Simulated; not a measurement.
**C3H10OSi: inputs that go wrong**

3 inputs were typed for C3H10OSi. Each is run as it stands; the log then has to tell whether the result can be used.

Program: an electronic-structure code, Gaussian basis. Level of theory: the settings change from run to run. These are calculated values, not measurements.

### 1 The molecule

The structure was relaxed beforehand with PBE0-D4 in a triple-zeta def2 set.

SMILES `CC[SiH2]CO`, 15 atoms, charge 0, spin multiplicity 1.

Atoms are counted from 1 here; the program's logs count them from 0.

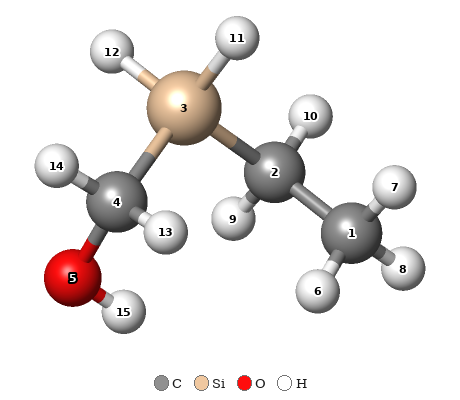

The structure; carbon grey, silicon light orange, oxygen red, hydrogen white; atoms are numbered from 1 in the order of the file.

### 2 Input 1

The input, in.yaml:

```yaml
crystal:
  periodic: [false, false, false]
  atoms:
    - {symbol: C, position_ang: [-1.582146, -0.499413, -0.821309]}
    - {symbol: C, position_ang: [-0.171819, -1.032331, -0.837150]}
    - {symbol: Si, position_ang: [0.805318, -0.639283, 0.740367]}
    - {symbol: C, position_ang: [0.830766, 1.249317, 1.033059]}
    - {symbol: O, position_ang: [1.367352, 1.965778, -0.054869]}
    - {symbol: H, position_ang: [-1.611691, 0.623405, -0.731484]}
    - {symbol: H, position_ang: [-2.210571, -0.952947, 0.026953]}
    - {symbol: H, position_ang: [-2.048376, -0.714769, -1.806090]}
    - {symbol: H, position_ang: [0.412838, -0.567548, -1.744458]}
    - {symbol: H, position_ang: [-0.186300, -2.023086, -0.939688]}
    - {symbol: H, position_ang: [0.076227, -1.305058, 2.000289]}
    - {symbol: H, position_ang: [2.141537, -1.150791, 0.662874]}
    - {symbol: H, position_ang: [-0.136085, 1.672005, 1.342002]}
    - {symbol: H, position_ang: [1.542414, 1.479710, 1.879615]}
    - {symbol: H, position_ang: [0.804865, 1.798451, -0.841028]}
basis:
  gaussian: {orbitals: def2-SVPD}
magnetization: {spin_polarized: true, initial_magnetization: 2}
hamiltonian: {xc: {name: B2GP-PLYP}}
scf: {lower_state_search: off}
charge: 1
```

On the command line:

```
$ dft run in.yaml --threads 4 --pin off --events-out ev --progress --plain --max-ram 10444MiB
```

Standard output:

```text
Error: YAML parse error: error: line 24 column 1: unknown field `charge`, expected one of crystal, accuracy, basis, kpoints, hamiltonian, magnetization, projection, total_charge, correlation, batch, efield, external_charges, scf, relax, neb, saddle, md, ramp, phonons, dielectric, real_time, elastic, magnetic_configurations, gw, evaluate, workflow, output, checkpoint, execution
  --> <input>:24:1
   |
22 | hamiltonian: {xc: {name: B2GP-PLYP}}
23 | scf: {lower_state_search: off}
24 | charge: 1
   | ^ unknown field `charge`, expected one of crystal, accuracy, basis, kpoints, hamiltonian, magnetization, projection, total_charge, correlation, batch, efield, external_charges, scf, relax, neb, saddle, md, ramp, phonons, dielectric, real_time, elastic, magnetic_configurations, gw, evaluate, workflow, output, checkpoint, execution
```

Run time: 0.05 s. Hardware: 4 threads of AMD EPYC 7B13, shared host.

Diagnosis: Refused before any calculation. The input holds a key that doesn't belong there. It also asks for charge 0 and multiplicity 3, another species or state than the molecule above. Its coordinates are also moved off the relaxed structure (shortest distance 0.98 Å, against 0.96 Å), and have to be restored too. Fix: remove the key, or spell it as the input reference has it, and set charge and spin to those of the species named.

### 3 Input 2

The input, in.yaml:

```yaml
crystal:
  periodic: [false, false, false]
  atoms:
    - {symbol: C, position_ang: [-0.950936, -0.333770, -0.582406]}
    - {symbol: C, position_ang: [-0.105266, -0.598935, -0.487597]}
    - {symbol: Si, position_ang: [0.466352, -0.369446, 0.543970]}
    - {symbol: C, position_ang: [0.498623, 0.754769, 0.736483]}
    - {symbol: O, position_ang: [0.944773, 1.372297, -0.044287]}
    - {symbol: H, position_ang: [-0.975359, 0.366704, -0.434923]}
    - {symbol: H, position_ang: [-1.520870, -0.539571, -0.007806]}
    - {symbol: H, position_ang: [-1.466043, -0.437058, -1.059357]}
    - {symbol: H, position_ang: [0.294842, -0.353757, -0.992620]}
    - {symbol: H, position_ang: [-0.083350, -1.250290, -0.573797]}
    - {symbol: H, position_ang: [0.049389, -0.876390, 1.354593]}
    - {symbol: H, position_ang: [1.514184, -0.692189, 0.486805]}
    - {symbol: H, position_ang: [-0.110503, 1.148874, 0.805413]}
    - {symbol: H, position_ang: [1.049269, 0.891405, 1.321012]}
    - {symbol: H, position_ang: [0.467583, 1.074226, -0.579073]}
basis:
  gaussian: {orbitals: def2-mTZVP}
hamiltonian: {xc: {name: wB97}}
accuracy: high
```

Launched as before.

Standard output, cut to the lines that bear on the results:

```text
Functional definition: wB97
  name "wB97"
  cite "Chai & Head-Gordon, J. Chem. Phys. 128, 084106 (2008) doi:10.1063/1.2834918"
  cite "Becke, J. Chem. Phys. 107, 8554 (1997) doi:10.1063/1.475007"
[...]
  # The coefficients of nought are those of the uniform gas.
[...]
      + integral(e_c_pw_opposite_spin*poly(b97_u_opposite, 1, cos1, cos2, cos3, cos4))
2662 factors; integrals over basis functions are off by at most 3.9e-9 eV
570 factors; integrals over basis functions are off by at most 2.3e-9 eV
[...]
mean field -13090.89497709 eV, -481.0815170809 hartree, gradient 2.8e-8 eV, S^2 0.000000; 0 other end points of the search recorded, 0 dependent functions left out
reference -13090.89497607 eV, -481.0815170431 hartree; 25, 25 occupied and 108, 108 virtual orbitals, 2662 factors
Total energy: -13090.89497607 eV, -481.0815170431 hartree
```

Run time: 13 s. Hardware: 4 threads of AMD EPYC 7B13, shared host; peak memory 0.82 GiB.

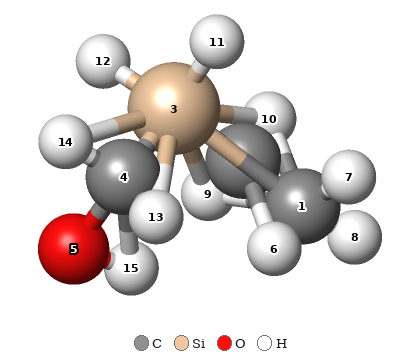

The geometry of this input.

**Diagnosis.** It ended without an error, which proves nothing about the input. The geometry is squeezed well below its size. The shortest distance is 0.66 Å (C2–H10), against 0.96 Å in the relaxed molecule. Its energy is no property of the relaxed molecule. To mend it, use the relaxed coordinates.

### 4 Input 3

The input, in.yaml:

```yaml
crystal:
  periodic: [false, false, false]
  atoms:
    - {symbol: C, position_ang: [-1.584893, -0.476814, -0.832009]}
    - {symbol: C, position_ang: [-0.150380, -0.998225, -0.812662]}
    - {symbol: Si, position_ang: [0.777253, -0.615743, 0.777100]}
    - {symbol: C, position_ang: [0.831038, 1.257948, 1.052119]}
    - {symbol: O, position_ang: [1.349675, 1.960424, -0.073812]}
    - {symbol: H, position_ang: [-1.625598, 0.611173, -0.724872]}
    - {symbol: H, position_ang: [-2.172671, -0.899285, -0.013010]}
    - {symbol: H, position_ang: [-2.094347, -0.728429, -1.765595]}
    - {symbol: H, position_ang: [0.421203, -0.589595, -1.654367]}
    - {symbol: H, position_ang: [-0.138916, -2.083817, -0.956329]}
    - {symbol: H, position_ang: [0.082315, -1.251986, 1.935134]}
    - {symbol: H, position_ang: [2.163121, -1.153649, 0.695435]}
    - {symbol: H, position_ang: [-0.157862, 1.641249, 1.342355]}
    - {symbol: H, position_ang: [1.498955, 1.485675, 1.887160]}
    - {symbol: H, position_ang: [0.779304, 1.790376, -0.827247]}
basis:
  gaussian: {orbitals: 6-31G}
hamiltonian: {xc: {name: PBE1PBE}, dispersion: d3bjatm}
scf: {lower_state_search: light}
```

Same command.

Standard output:

```text
Error: YAML parse error: error: line 21 column 19: hamiltonian.xc: no functional is named "PBE1PBE"; the names, which are not case-sensitive, are SVWN5, SPW92, PBE, PBE0, PBEsol, revPBE, revPBE0, RPBE, rPW86-PBE, HSE06, wPBEh, LC-wPBE, HISS, HF, BLYP, B3LYP, B3LYP5, BHLYP, CAM-B3LYP, r2SCAN, r2SCANh, r2SCAN0, r2SCAN50, B97, wB97, wB97X, wB97X-V, B97M-V, wB97M-V, B2PLYP, B2GP-PLYP, PBE0-DH, PBE-QIDH
  --> <input>:21:19
   |
19 | basis:
20 |   gaussian: {orbitals: 6-31G}
21 | hamiltonian: {xc: {name: PBE1PBE}, dispersion: d3bjatm}
   |                   ^ hamiltonian.xc: no functional is named "PBE1PBE"; the names, which are not case-sensitive, are SVWN5, SPW92, PBE, PBE0, PBEsol, revPBE, revPBE0, RPBE, rPW86-PBE, HSE06, wPBEh, LC-wPBE, HISS, HF, BLYP, B3LYP, B3LYP5, BHLYP, CAM-B3LYP, r2SCAN, r2SCANh, r2SCAN0, r2SCAN50, B97, wB97, wB97X, wB97X-V, B97M-V, wB97M-V, B2PLYP, B2GP-PLYP, PBE0-DH, PBE-QIDH
22 | scf: {lower_state_search: light}
   |
```

It took 0.05 s on 4 threads of AMD EPYC 7B13, shared host.

Diagnosis: The program refused the input. The method's name isn't one that the program takes here. To mend it, name a functional that the program knows.

### 5 Summary

```
input                level      ended                                                    cause    time
    1  B2GP-PLYP/def2-SVPD    refused          the input holds a key that doesn't belong there  0.05 s
    2      wB97/def2-mTZVP  converged             the geometry is squeezed well below its size    13 s
    3        PBE1PBE/6-31G    refused  the method's name isn't one that the program takes here  0.05 s
```

In words: 2 refused, 1 converged. A refusal costs next to no computing time. The dangerous case is the input that converges on a wrong geometry, charge, spin, basis or grid: often only a look at the input shows it.
